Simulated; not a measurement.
# Counting the atoms in a cell of BaPtSi₃

BaPtSi₃ in the tetragonal space group I4mm, with a = 4.386 Å and c = 9.945 Å. This is the relaxed structure, by PBEsol.

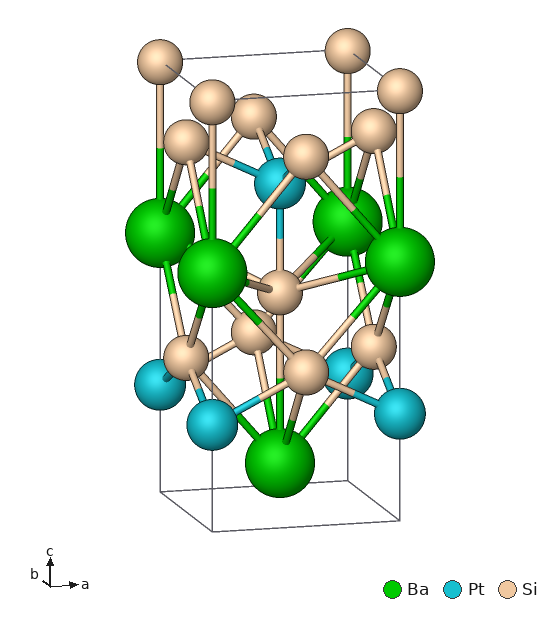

The picture shows more atoms than one cell owns: a corner is shared by eight cells, an edge by four and a face by two. That gives:

| element | place | drawn | share of each | atoms |
| --- | --- | --- | --- | --- |
| Ba | on an edge | 4 | 1/4 | 1 |
| Ba | inside | 1 | 1 | 1 |
| Pt | on an edge | 4 | 1/4 | 1 |
| Pt | inside | 1 | 1 | 1 |
| Si | on an edge | 4 | 1/4 | 1 |
| Si | on a face | 8 | 1/2 | 4 |
| Si | inside | 1 | 1 | 1 |

So the cell holds 2 Ba, 2 Pt and 6 Si, which is two formula units of BaPtSi₃.

Its volume is 191.28 Å³ and the atoms in it weigh 833.33 u, so the density is 833.33 × 1.6605 / 191.28 = 7.23 g/cm³.

Whether BaPtSi₃ takes this structure at room conditions isn't tested here.

The run (cell relaxation, PBEsol, spin-orbit, BaSi3Pt, 5 atoms, k-mesh 10×10×10, cutoff 420 eV) took 4.1 min on 4 threads of Arm Neoverse V2, shared host.
